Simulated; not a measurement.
Consider BaFe2S2O.

Space group P2_1; spin-polarised. Net moment 16.0 μB in the 12-atom cell of the calculation; other magnetic orders weren't tried. Effective Hubbard U: 5.3 eV on Fe d. Another magnetic order may lie lower. The cell comes from a database of computed structures, not from a measurement.

```cif
data_structure
_symmetry_space_group_name_H-M 'P 1'
_symmetry_Int_Tables_number 1
_cell_length_a 6.6795
_cell_length_b 4.1183
_cell_length_c 9.9701
_cell_angle_alpha 90.000
_cell_angle_beta 90.146
_cell_angle_gamma 90.000
_cell_volume 274.26
loop_
_atom_site_label
_atom_site_type_symbol
_atom_site_fract_x
_atom_site_fract_y
_atom_site_fract_z
_atom_site_occupancy
Ba1 Ba 0.52406 0.50467 0.25115 1
Ba2 Ba 0.47594 0.00467 0.74885 1
Fe1 Fe 0.86567 0.49170 0.92215 1
Fe2 Fe 0.87014 0.48814 0.58153 1
Fe3 Fe 0.12986 0.98814 0.41847 1
Fe4 Fe 0.13433 0.99170 0.07785 1
S1 S 0.23248 0.50409 0.95496 1
S2 S 0.23326 0.49983 0.54171 1
S3 S 0.76674 0.99983 0.45828 1
S4 S 0.76752 0.00409 0.04504 1
O1 O 0.72815 0.51167 0.75056 1
O2 O 0.27185 0.01167 0.24944 1
```

These are results of an electronic-structure code, DFT PBE+U, scalar-relativistic, plane waves, PAW, not measurements.

Predict the deformation density (crystal less neutral atoms): where will charge gather?

Fe–O (1.94 Å): Δρ is +0.06 e/Å³ at the midpoint (close to a masked core, so read it with care).
Fe–S (2.44 Å): Δρ is +0.06 e/Å³ at the midpoint.
Ba–O (2.64 Å): Δρ is +0.02 e/Å³ at the midpoint.
Fe–Fe (3.14 Å): Δρ is −0.007 e/Å³ at the midpoint.
Over the whole cell, outside the masked cores, the largest gain lies at the edge of the masked core of O, and the largest loss lies at the edge of the masked core of Fe.
The rearranged charge, half the integral of |Δρ|, is about 0.30 e an atom.
Bader charges: Ba +1.52, Fe +1.15, S −1.24 and O −1.35 e.

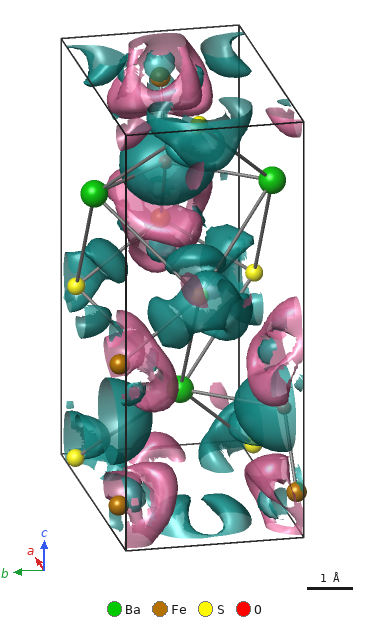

Computed deformation density: teal surfaces at +0.04 and pink ones at −0.04 e/Å³, in the conventional cell seen at an oblique angle (the regions close to the nuclei are left out).

Cores are masked to 1.0 Å (Ba), 0.9 Å (Fe), 0.7 Å (S) and 0.6 Å (O).

In a PAW calculation such maps are meaningful between the atoms, not at the nuclei.

Caution: this solution isn't shown to be the electronic ground state.

The run behind this (12 atoms in its input) needed 14 min (wall time) on 4 threads of Arm Neoverse N1, with a peak memory of 5.2 GiB. Command: `dft run input.yaml --threads 4 --pin off --max-ram 8192MiB --backend cpu --events-out ev --progress --plain --runs-dir out`. The host was shared, so the time is rough. The program was a development build.
